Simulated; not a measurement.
# C5H8: energies up the ladder

Wanted for C5H8: energies up the ladder.

Program: an electronic-structure code. Level of theory: the levels named in each step. These are calculated values, not measurements.

**Measured values to compare with.**

NIST CCCBDB Release 22 (SRD 101), experimental dipoles reports, for the gas of C5H8: dipole moment 0.252 D.

The runs below are set against these values where they give the same quantity.

**1. Starting point**

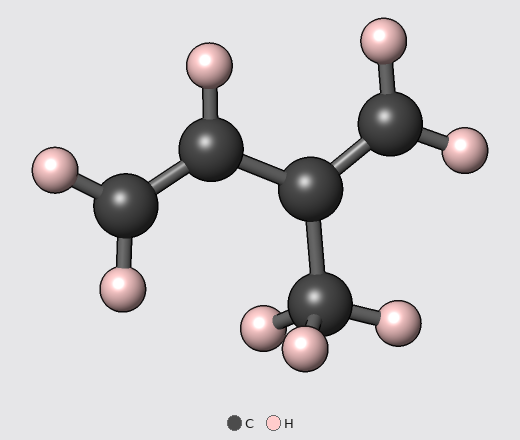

The starting structure, seen from a chosen angle (carbon dark grey, hydrogen pink).

As a file:

```xyz
13

C    -1.6480   -1.0405    0.2276
C    -0.9482    0.0674    0.4423
C     0.4075    0.3268   -0.0244
C     0.9973    1.4892    0.2529
C     1.1051   -0.7403   -0.8138
H    -1.2586   -1.8753   -0.3293
H    -2.6493   -1.1532    0.6073
H    -1.3946    0.8736    1.0112
H     1.9974    1.7152   -0.0766
H     0.4989    2.2573    0.8208
H     0.5485   -0.9647   -1.7204
H     2.1066   -0.4207   -1.0892
H     1.1811   -1.6568   -0.2272
```

**2. A rough first relaxation, PBE-D4/def2-SVP**

This run stands in another session on the same molecule. It ended at:

```xyz
13

C    -1.6707   -1.0542    0.2332
C    -0.9554    0.0733    0.4445
C     0.4122    0.3295   -0.0254
C     1.0103    1.5136    0.2615
C     1.1161   -0.7415   -0.8201
H    -1.2670   -1.9082   -0.3331
H    -2.6944   -1.1605    0.6230
H    -1.4167    0.8947    1.0215
H     2.0338    1.7407   -0.0755
H     0.4888    2.2901    0.8439
H     0.5537   -0.9885   -1.7454
H     2.1365   -0.4272   -1.1098
H     1.1963   -1.6837   -0.2374
```

**3. Relaxation, PBE0-D4/def2-TZVPP**

This run stands in another session on the same molecule. It ended at:

```xyz
13

C    -1.6481   -1.0395    0.2299
C    -0.9498    0.0745    0.4423
C     0.4090    0.3265   -0.0253
C     0.9992    1.4914    0.2568
C     1.1039   -0.7380   -0.8132
H    -1.2424   -1.8747   -0.3285
H    -2.6551   -1.1496    0.6115
H    -1.4055    0.8819    1.0094
H     2.0067    1.7128   -0.0741
H     0.4860    2.2558    0.8288
H     0.5475   -0.9781   -1.7232
H     2.1069   -0.4223   -1.0979
H     1.1854   -1.6627   -0.2356
```

**4. Frequencies, PBE0-D4/def2-TZVPP**

Input file input.yaml:

```yaml
crystal:
  periodic: [false, false, false]
  atoms:
    - { symbol: C, position_ang: [-1.64812966, -1.03948812, 0.22986286] }
    - { symbol: C, position_ang: [-0.94975177, 0.07451042, 0.44230761] }
    - { symbol: C, position_ang: [0.40896562, 0.32648218, -0.02528471] }
    - { symbol: C, position_ang: [0.99922638, 1.49143068, 0.25681322] }
    - { symbol: C, position_ang: [1.1039414, -0.73804748, -0.81318074] }
    - { symbol: H, position_ang: [-1.24241534, -1.8746897, -0.32848222] }
    - { symbol: H, position_ang: [-2.65509012, -1.14961696, 0.61146468] }
    - { symbol: H, position_ang: [-1.40552226, 0.88194334, 1.0094477] }
    - { symbol: H, position_ang: [2.00665822, 1.71277287, -0.07408112] }
    - { symbol: H, position_ang: [0.48598163, 2.25580337, 0.82879214] }
    - { symbol: H, position_ang: [0.54754677, -0.97808723, -1.72318678] }
    - { symbol: H, position_ang: [2.10690152, -0.42227935, -1.09788572] }
    - { symbol: H, position_ang: [1.18536762, -1.66274404, -0.23559692] }
basis:
  gaussian: { orbitals: def2-TZVPP }
hamiltonian:
  xc: pbe0
  dispersion: d4
phonons: {}
```

Started as:

```bash
$ dft run input.yaml --threads 4 --pin off --max-ram 10240MiB --backend cpu --events-out ev --progress --plain --runs-dir out
```

Log (excerpt; [...] marks lines left out):

```text
Warning: RAYON_NUM_THREADS=4 ignored (pool sized by the plan → 4); use --threads N
[...]
Functional definition: PBE0
[...]
1372 factors; their error is unknown
[...]
mean field -5309.86731171 eV, -195.1340245479 hartree, gradient 3.0e-5 eV, S^2 0.000000; 0 other end points of the search recorded, 0 dependent functions left out
[...]
reference -5309.86734442 eV, -195.1340257501 hartree; 19, 19 occupied and 248, 248 virtual orbitals, 1372 factors
[...]
1372 factors; their error is unknown
mean field -5309.86708593 eV, -195.1340162509 hartree, gradient 3.8e-6 eV, S^2 0.000000; 0 other end points of the search recorded, 0 dependent functions left out
[...]
reference -5309.86711865 eV, -195.1340174532 hartree; 19, 19 occupied and 248, 248 virtual orbitals, 1372 factors
[...]
1372 factors; their error is unknown
[...]
mean field -5309.86715110 eV, -195.1340186458 hartree, gradient 3.8e-6 eV, S^2 0.000000; 0 other end points of the search recorded, 0 dependent functions left out
[...]
reference -5309.86718381 eV, -195.1340198478 hartree; 19, 19 occupied and 248, 248 virtual orbitals, 1372 factors
[...]
1372 factors; their error is unknown
mean field -5309.86708104 eV, -195.1340160709 hartree, gradient 3.8e-6 eV, S^2 0.000000; 0 other end points of the search recorded, 0 dependent functions left out
[...]
reference -5309.86711375 eV, -195.1340172733 hartree; 19, 19 occupied and 248, 248 virtual orbitals, 1372 factors
[...]
1372 factors; their error is unknown
[...]
Total energy: -5310.07706177 eV, -195.1417327207 hartree
Atom 0 at    -1.648130    -1.039488     0.229863 Å, force     0.000016     0.001032    -0.000065 eV/Å
Atom 1 at    -0.949752     0.074510     0.442308 Å, force     0.000780     0.000224     0.000266 eV/Å
Atom 2 at     0.408966     0.326482    -0.025285 Å, force    -0.000551     0.001054     0.000816 eV/Å
Atom 3 at     0.999226     1.491431     0.256813 Å, force     0.002263     0.002643     0.000853 eV/Å
Atom 4 at     1.103941    -0.738047    -0.813181 Å, force     0.000874    -0.001721    -0.001435 eV/Å
Atom 5 at    -1.242415    -1.874690    -0.328482 Å, force    -0.000256    -0.000168    -0.000028 eV/Å
Atom 6 at    -2.655090    -1.149617     0.611465 Å, force    -0.000066    -0.001140    -0.000117 eV/Å
Atom 7 at    -1.405522     0.881943     1.009448 Å, force    -0.000786     0.000217     0.000065 eV/Å
Atom 8 at     2.006658     1.712773    -0.074081 Å, force     0.000007    -0.001329    -0.000534 eV/Å
Atom 9 at     0.485982     2.255803     0.828792 Å, force    -0.001729    -0.001330    -0.000279 eV/Å
Atom 10 at     0.547547    -0.978087    -1.723187 Å, force    -0.000394     0.000230     0.000241 eV/Å
Atom 11 at     2.106902    -0.422279    -1.097886 Å, force     0.000040    -0.000085    -0.000177 eV/Å
Atom 12 at     1.185368    -1.662744    -0.235597 Å, force    -0.000198     0.000373     0.000394 eV/Å
Dipole moment:     0.031266    -0.038250    -0.031029 e Å
Vibrations: 164.93 209.56 279.07 410.82 421.96 535.32 647.91 793.65 809.37 932.40 944.37 968.70 1005.35 1032.71 1065.42 1086.29 1320.25 1341.83 1404.34 1432.31 1452.73 1472.26 1493.56 1677.43 1720.76 3044.92 3103.16 3143.34 3154.38 3157.77 3167.01 3244.42 3251.44 cm⁻¹, zero-point energy 3.092772 eV
```

Run time: 8.1 min. Hardware: 4 threads of Intel Xeon at 2.50GHz (Skylake/Cascade Lake), shared host; peak memory 0.79 GiB.

Harmonic frequencies (cm⁻¹; negative: imaginary): 165, 210, 279, 411, 422, 535, 648, 794, 809, 932, 944, 969, 1005, 1033, 1065, 1086, 1320, 1342, 1404, 1432, 1453, 1472, 1494, 1677, 1721, 3045, 3103, 3143, 3154, 3158, 3167, 3244, 3251.

**5. Single point, PBE-D4/def2-TZVPP**

Edit input.yaml of step 4 so:

```diff
@@ -19,4 +19,3 @@
 hamiltonian:
-  xc: pbe0
+  xc: pbe
   dispersion: d4
-phonons: {}
```

Started as:

```bash
$ dft run input.yaml --threads 4 --pin off --max-ram 10240MiB --backend cpu --events-out ev --progress --plain --runs-dir out
```

Log:

```text
Warning: RAYON_NUM_THREADS=4 ignored (pool sized by the plan → 4); use --threads N
Engine: dft, x86_64-unknown-linux-gnu
Functional definition: PBE
  parameter kappa = 0.804
  parameter beta = 0.06672455060314922
  exchange = pbe_x(kappa = kappa, mu = beta*pi^2/3)
  correlation = pbe_c(beta = beta)
1372 factors; their error is unknown
mean field evaluation 1: about -5292.6516 eV, gradient 8.2e1 eV
mean field evaluation 2: about -5268.9768 eV, gradient 1.2e2 eV
mean field evaluation 4: about -5308.4546 eV, gradient 1.7e1 eV
mean field evaluation 8: about -5309.1435 eV, gradient 1.9e-1 eV
mean field evaluation 16: about -5309.1093 eV, gradient 2.9e-4 eV
mean field -5309.10925387 eV, -195.1061664363 hartree, gradient 7.7e-5 eV, S^2 0.000000; 0 other end points of the search recorded, 0 dependent functions left out
reference -5309.10929883 eV, -195.1061680886 hartree; 19, 19 occupied and 248, 248 virtual orbitals, 1372 factors
Total energy: -5309.35978876 eV, -195.1153734238 hartree
```

Run time: 4.3 s. Hardware: 4 threads of Intel Xeon at 2.50GHz (Skylake/Cascade Lake), shared host; peak memory 0.33 GiB.

**6. Single point, r2SCAN-D4/def2-TZVPP**

Edit input.yaml of step 5 so:

```diff
@@ -19,3 +19,3 @@
 hamiltonian:
-  xc: pbe
+  xc: r2scan
   dispersion: d4
```

Started as:

```bash
$ dft run input.yaml --threads 4 --pin off --max-ram 10240MiB --backend cpu --events-out ev --progress --plain --runs-dir out
```

Log:

```text
Warning: RAYON_NUM_THREADS=4 ignored (pool sized by the plan → 4); use --threads N
Engine: dft, x86_64-unknown-linux-gnu
Functional definition: r2SCAN
  parameter k0 = 0.174
  parameter k1 = 0.065
  parameter a1 = 4.9479
  exchange = r2scan_x(k0 = k0, k1 = k1, a1 = a1)
  correlation = r2scan_c
1372 factors; their error is unknown
mean field evaluation 1: about -5299.8168 eV, gradient 7.4e1 eV
mean field evaluation 2: about -5291.2759 eV, gradient 9.1e1 eV
mean field evaluation 4: about -5313.0226 eV, gradient 9.0e0 eV
mean field evaluation 8: about -5313.2168 eV, gradient 1.1e-1 eV
mean field evaluation 16: about -5313.1883 eV, gradient 1.4e-3 eV
mean field -5313.18832134 eV, -195.2560694010 hartree, gradient 2.9e-5 eV, S^2 0.000000; 0 other end points of the search recorded, 0 dependent functions left out
reference -5313.18833360 eV, -195.2560698514 hartree; 19, 19 occupied and 248, 248 virtual orbitals, 1372 factors
Total energy: -5313.25261818 eV, -195.2584322660 hartree
```

Run time: 6.5 s. Hardware: 4 threads of Intel Xeon at 2.50GHz (Skylake/Cascade Lake), shared host; peak memory 0.35 GiB.

**7. Single point, B3LYP-D4/def2-TZVPP**

Edit input.yaml of step 6 so:

```diff
@@ -19,3 +19,3 @@
 hamiltonian:
-  xc: r2scan
+  xc: { name: B3LYP }
   dispersion: d4
```

Started as:

```bash
$ dft run input.yaml --threads 4 --pin off --max-ram 10240MiB --backend cpu --events-out ev --progress --plain --runs-dir out
```

Log:

```text
Warning: RAYON_NUM_THREADS=4 ignored (pool sized by the plan → 4); use --threads N
Engine: dft, x86_64-unknown-linux-gnu
Functional definition: B3LYP
  parameter a0 = 0.2
  parameter ax = 0.72
  parameter ac = 0.81
  exchange = (1 - a0 - ax)*slater_x + ax*b88_x + a0*exact_x
  correlation = (1 - ac)*vwn_rpa_c + ac*lyp_c
1372 factors; their error is unknown
mean field evaluation 1: about -5304.6509 eV, gradient 7.1e1 eV
mean field evaluation 2: about -5298.6112 eV, gradient 8.3e1 eV
mean field evaluation 4: about -5316.7919 eV, gradient 7.6e0 eV
mean field evaluation 8: about -5316.9222 eV, gradient 2.3e-1 eV
mean field evaluation 16: about -5316.9081 eV, gradient 3.8e-4 eV
mean field -5316.90809601 eV, -195.3927685985 hartree, gradient 5.7e-5 eV, S^2 0.000000; 0 other end points of the search recorded, 0 dependent functions left out
reference -5316.90838538 eV, -195.3927792329 hartree; 19, 19 occupied and 248, 248 virtual orbitals, 1372 factors
Total energy: -5317.30724974 eV, -195.4074372276 hartree
```

Wall time 7.5 s (4 threads of Intel Xeon at 2.50GHz (Skylake/Cascade Lake), shared host); peak memory 0.48 GiB.

**8. Single point, wB97M-V/def2-TZVPP**

Edit input.yaml of step 7 so:

```diff
@@ -19,3 +19,2 @@
 hamiltonian:
-  xc: { name: B3LYP }
-  dispersion: d4
+  xc: { name: wB97M-V }
```

Started as:

```bash
$ dft run input.yaml --threads 4 --pin off --max-ram 10240MiB --backend cpu --events-out ev --progress --plain --runs-dir out
```

Log (excerpt; [...] marks lines left out):

```text
Warning: RAYON_NUM_THREADS=4 ignored (pool sized by the plan → 4); use --threads N
[...]
Functional definition: wB97M-V
[...]
  gx(w, u) = 1 - cx + cx01*u + cx10*w
  gss(w, u) = css00 + css04*u^4 + css10*w + css20*w^2 + css43*w^4*u^3
  gos(w, u) = cos00 + cos10*w + (cos20 + cos21*u)*w^2 + (cos60 + cos61*u)*w^6
[...]
      + integral(e_c_pw_mod_opposite_spin*gos(b97_w_opposite, b97_u_opposite)) + vv10(b, c)
1372 factors; their error is unknown
363 factors; integrals over basis functions are off by at most 7.8e-6 eV
[...]
mean field -5313.70732437 eV, -195.2751424106 hartree, gradient 4.9e-5 eV, S^2 0.000000; 0 other end points of the search recorded, 0 dependent functions left out
reference -5313.70737370 eV, -195.2751442231 hartree; 19, 19 occupied and 248, 248 virtual orbitals, 1372 factors
Total energy: -5313.70737370 eV, -195.2751442231 hartree
```

Wall time 13 s (4 threads of Intel Xeon at 2.50GHz (Skylake/Cascade Lake), shared host); peak memory 0.66 GiB.

**9. Single point, B2PLYP/def2-TZVPP**

Edit input.yaml of step 8 so:

```diff
@@ -19,2 +19,2 @@
 hamiltonian:
-  xc: { name: wB97M-V }
+  xc: { name: B2PLYP }
```

Started as:

```bash
$ dft run input.yaml --threads 4 --pin off --max-ram 10240MiB --backend cpu --events-out ev --progress --plain --runs-dir out
```

Log (excerpt; [...] marks lines left out):

```text
Warning: RAYON_NUM_THREADS=4 ignored (pool sized by the plan → 4); use --threads N
[...]
Functional definition: B2PLYP
[...]
1563 factors; integrals over basis functions are off by at most 8.9e-4 eV
[...]
mean field -5304.16712463 eV, -194.9245465364 hartree, gradient 9.3e-6 eV, S^2 0.000000; 0 other end points of the search recorded, 0 dependent functions left out
5 core orbitals not correlated: weight in the atoms' cores, before any rotation towards them, 1.000 or more for the frozen orbitals, at most 0.000 for the correlated occupied ones
reference -5304.16730560 eV, -194.9245531870 hartree; 14, 14 occupied and 248, 248 virtual orbitals, 1563 factors
second order -27.32666440 eV of doubles, -0.00000000 eV of singles
Total energy: -5311.54550499 eV, -195.1956970134 hartree
```

Run time: 11 s. Hardware: 4 threads of Intel Xeon at 2.50GHz (Skylake/Cascade Lake), shared host; peak memory 0.73 GiB.

**10. Single point, LDA/def2-TZVPP**

Edit input.yaml of step 9 so:

```diff
@@ -19,2 +19,2 @@
 hamiltonian:
-  xc: { name: B2PLYP }
+  xc: lda
```

Started as:

```bash
$ dft run input.yaml --threads 4 --pin off --max-ram 10240MiB --backend cpu --events-out ev --progress --plain --runs-dir out
```

Log:

```text
Warning: RAYON_NUM_THREADS=4 ignored (pool sized by the plan → 4); use --threads N
Engine: dft, x86_64-unknown-linux-gnu
Functional definition: SPW92
  exchange = slater_x
  correlation = pw_c
1372 factors; their error is unknown
mean field evaluation 1: about -5248.0977 eV, gradient 8.6e1 eV
mean field evaluation 2: about -5220.7747 eV, gradient 1.3e2 eV
mean field evaluation 4: about -5265.3318 eV, gradient 1.9e1 eV
mean field evaluation 8: about -5266.2047 eV, gradient 2.1e-1 eV
mean field evaluation 16: about -5266.1736 eV, gradient 2.9e-4 eV
mean field -5266.17356178 eV, -193.5283088549 hartree, gradient 3.7e-5 eV, S^2 0.000000; 0 other end points of the search recorded, 0 dependent functions left out
reference -5266.17360274 eV, -193.5283103601 hartree; 19, 19 occupied and 248, 248 virtual orbitals, 1372 factors
Total energy: -5266.17360274 eV, -193.5283103601 hartree
```

It took 2.5 s on 4 threads of Intel Xeon at 2.50GHz (Skylake/Cascade Lake), shared host; peak memory 0.32 GiB.

**11. Single point, PBE0-D4/def2-SVP**

Edit input.yaml of step 10 so:

```diff
@@ -17,4 +17,5 @@
 basis:
-  gaussian: { orbitals: def2-TZVPP }
+  gaussian: { orbitals: def2-SVP }
 hamiltonian:
-  xc: lda
+  xc: pbe0
+  dispersion: d4
```

Started as:

```bash
$ dft run input.yaml --threads 4 --pin off --max-ram 10240MiB --backend cpu --events-out ev --progress --plain --runs-dir out
```

Log:

```text
Warning: RAYON_NUM_THREADS=4 ignored (pool sized by the plan → 4); use --threads N
Engine: dft, x86_64-unknown-linux-gnu
Functional definition: PBE0
  parameter a = 0.25
  parameter kappa = 0.804
  parameter beta = 0.06672455060314922
  exchange = (1 - a)*pbe_x(kappa = kappa, mu = beta*pi^2/3) + a*exact_x
  correlation = pbe_c(beta = beta)
1254 factors; their error is unknown
mean field evaluation 1: about -5297.1226 eV, gradient 5.1e1 eV
mean field evaluation 2: about -5297.4065 eV, gradient 5.0e1 eV
mean field evaluation 4: about -5304.0991 eV, gradient 2.8e0 eV
mean field evaluation 8: about -5304.1165 eV, gradient 3.8e-2 eV
mean field evaluation 16: about -5304.0927 eV, gradient 2.2e-5 eV
mean field -5304.09266338 eV, -194.9218101359 hartree, gradient 2.2e-5 eV, S^2 0.000000; 0 other end points of the search recorded, 0 dependent functions left out
reference -5304.09268887 eV, -194.9218110727 hartree; 19, 19 occupied and 91, 91 virtual orbitals, 1254 factors
Total energy: -5304.30240622 eV, -194.9295180433 hartree
```

Wall time 1.8 s (4 threads of Intel Xeon at 2.50GHz (Skylake/Cascade Lake), shared host); peak memory 0.19 GiB.

**12. Single point, PBE-D4/def2-SVP**

Edit input.yaml of step 11 so:

```diff
@@ -19,3 +19,3 @@
 hamiltonian:
-  xc: pbe0
+  xc: pbe
   dispersion: d4
```

Started as:

```bash
$ dft run input.yaml --threads 4 --pin off --max-ram 10240MiB --backend cpu --events-out ev --progress --plain --runs-dir out
```

Log:

```text
Warning: RAYON_NUM_THREADS=4 ignored (pool sized by the plan → 4); use --threads N
Engine: dft, x86_64-unknown-linux-gnu
Functional definition: PBE
  parameter kappa = 0.804
  parameter beta = 0.06672455060314922
  exchange = pbe_x(kappa = kappa, mu = beta*pi^2/3)
  correlation = pbe_c(beta = beta)
1254 factors; their error is unknown
mean field evaluation 1: about -5291.1834 eV, gradient 6.6e1 eV
mean field evaluation 2: about -5281.0718 eV, gradient 8.9e1 eV
mean field evaluation 4: about -5303.0629 eV, gradient 9.0e0 eV
mean field evaluation 8: about -5303.2597 eV, gradient 2.9e-1 eV
mean field evaluation 16: about -5303.1974 eV, gradient 1.8e-4 eV
mean field -5303.19744221 eV, -194.8889113649 hartree, gradient 4.1e-5 eV, S^2 0.000000; 0 other end points of the search recorded, 0 dependent functions left out
reference -5303.19747382 eV, -194.8889125265 hartree; 19, 19 occupied and 91, 91 virtual orbitals, 1254 factors
Total energy: -5303.44796375 eV, -194.8981178617 hartree
```

Wall time 1.7 s (4 threads of Intel Xeon at 2.50GHz (Skylake/Cascade Lake), shared host); peak memory 0.15 GiB.

**13. Single point, CCSD(T)/def2-TZVPP**

Edit input.yaml of step 12 so:

```diff
@@ -17,5 +17,4 @@
 basis:
-  gaussian: { orbitals: def2-SVP }
-hamiltonian:
-  xc: pbe
-  dispersion: d4
+  gaussian: { orbitals: def2-TZVPP }
+correlation:
+  method: ccsd_t
```

Started as:

```bash
$ dft run input.yaml --threads 4 --pin off --max-ram 10240MiB --backend cpu --events-out ev --progress --plain --runs-dir out
```

Log (excerpt; [...] marks lines left out):

```text
Warning: RAYON_NUM_THREADS=4 ignored (pool sized by the plan → 4); use --threads N
[...]
Functional definition: HF
[...]
1563 factors; integrals over basis functions are off by at most 8.9e-4 eV
[...]
mean field -5279.93143572 eV, -194.0339013965 hartree, gradient 3.7e-6 eV, S^2 0.000000; 0 other end points of the search recorded, 0 dependent functions left out; unrestricted orbitals would lower it
5 core orbitals not correlated: weight in the atoms' cores, before any rotation towards them, 1.000 or more for the frozen orbitals, at most 0.000 for the correlated occupied ones
reference -5279.93143572 eV, -194.0339013965 hartree; 14, 14 occupied and 248, 248 virtual orbitals, 1563 factors
second order -22.44948491 eV of doubles, -0.00000000 eV of singles
cycle   1  -22.96744559 eV  change   -5.2e-1 eV  update   1.0e-1
[...]
cycle   9  -23.66572501 eV  change   -9.4e-6 eV  update   3.4e-5
perturbative correction -1.08303729 eV, -0.0398008864 hartree
Total energy: -5304.68019802 eV, -194.9434016357 hartree
```

Wall time 3.4 min (4 threads of Intel Xeon at 2.50GHz (Skylake/Cascade Lake), shared host); peak memory 7.1 GiB.

**14. Single point, MP2/def2-QZVPP**

Edit input.yaml of step 13 so:

```diff
@@ -17,4 +17,4 @@
 basis:
-  gaussian: { orbitals: def2-TZVPP }
+  gaussian: { orbitals: def2-QZVPP.json }
 correlation:
-  method: ccsd_t
+  method: mp2
```

Started as:

```bash
$ dft run input.yaml --threads 4 --pin off --max-ram 10240MiB --backend cpu --events-out ev --progress --plain --runs-dir out
```

Log (excerpt; [...] marks lines left out):

```text
Warning: RAYON_NUM_THREADS=4 ignored (pool sized by the plan → 4); use --threads N
[...]
Functional definition: HF
[...]
3113 factors; integrals over basis functions are off by at most 8.9e-4 eV
[...]
mean field -5280.17182704 eV, -194.0427356148 hartree, gradient 2.3e-6 eV, S^2 0.000000; 0 other end points of the search recorded, 0 dependent functions left out; unrestricted orbitals would lower it
[...]
5 core orbitals not correlated: weight in the atoms' cores, before any rotation towards them, 1.000 or more for the frozen orbitals, at most 0.000 for the correlated occupied ones
reference -5280.17182704 eV, -194.0427356148 hartree; 14, 14 occupied and 506, 506 virtual orbitals, 3113 factors
second order -23.86100667 eV of doubles, -0.00000000 eV of singles
Total energy: -5304.03283371 eV, -194.9196114364 hartree
```

Wall time 67 s (4 threads of Intel Xeon at 2.50GHz (Skylake/Cascade Lake), shared host); peak memory 3.8 GiB.

**15. Extrapolation to the basis-set limit**

CCSD(T)/CBS estimate, frozen core: MP2 correlation extrapolated, CCSD(T) less MP2 from the smaller set, from def2-TZVPP and def2-QZVPP: mean field -5280.2049 eV, total -5307.4108 eV. The exponents are 7.88 (mean field) and 2.97 (correlation).

**16. The levels compared**

| level | C1–C2 (Å) | C2–C3 (Å) | C3–C4 (Å) | rotational constants (MHz) | dipole (D) | highest frequency (cm⁻¹) | CPU time |
| --- | --- | --- | --- | --- | --- | --- | --- |
| PBE0-D4/def2-TZVPP | 1.3319 | 1.4589 | 1.3361 | 8633.4, 4225.8, 2887.6 | 0.28 | 3251 | 3.3 min |

Constants are for the commonest isotopes at the equilibrium geometry; times are CPU times of the relaxations.

**17. Total energies**

| level | energy (eV) | CPU time |
| --- | --- | --- |
| PBE-D4/def2-TZVPP | -5309.3598 | 14 s |
| r2SCAN-D4/def2-TZVPP | -5313.2526 | 21 s |
| B3LYP-D4/def2-TZVPP | -5317.3072 | 20 s |
| wB97M-V/def2-TZVPP | -5313.7074 | 42 s |
| B2PLYP/def2-TZVPP | -5311.5455 | 38 s |
| LDA/def2-TZVPP | -5266.1736 | 7.6 s |
| PBE0-D4/def2-SVP | -5304.3024 | 5.8 s |
| PBE-D4/def2-SVP | -5303.4480 | 5.6 s |
| CCSD(T)/def2-TZVPP | -5304.6802 | 13 min |
| MP2/def2-QZVPP | -5304.0328 | 3.8 min |
| CCSD(T)/CBS | -5307.4108 | - |

**18. What came out**

| quantity | value |
| --- | --- |
| C1–C2 at PBE0-D4/def2-TZVPP | 1.332 Å |
| C2–C3 at PBE0-D4/def2-TZVPP | 1.459 Å |
| C3–C4 at PBE0-D4/def2-TZVPP | 1.336 Å |
| frequencies at PBE0-D4/def2-TZVPP | 165 to 3251 cm⁻¹ |
| energy at CCSD(T)/CBS | -5307.411 eV |

In words: Against the measured dipole moment of C5H8, 0.252 D (NIST CCCBDB Release 22 (SRD 101), experimental dipoles), the calculated 0.28 D is off by +11.2 %. That is PBE0-D4/def2-TZVPP. No mode is imaginary, so the geometry is a minimum. These totals serve in differences with atoms or fragments at the same level; alone they don't rank the methods.
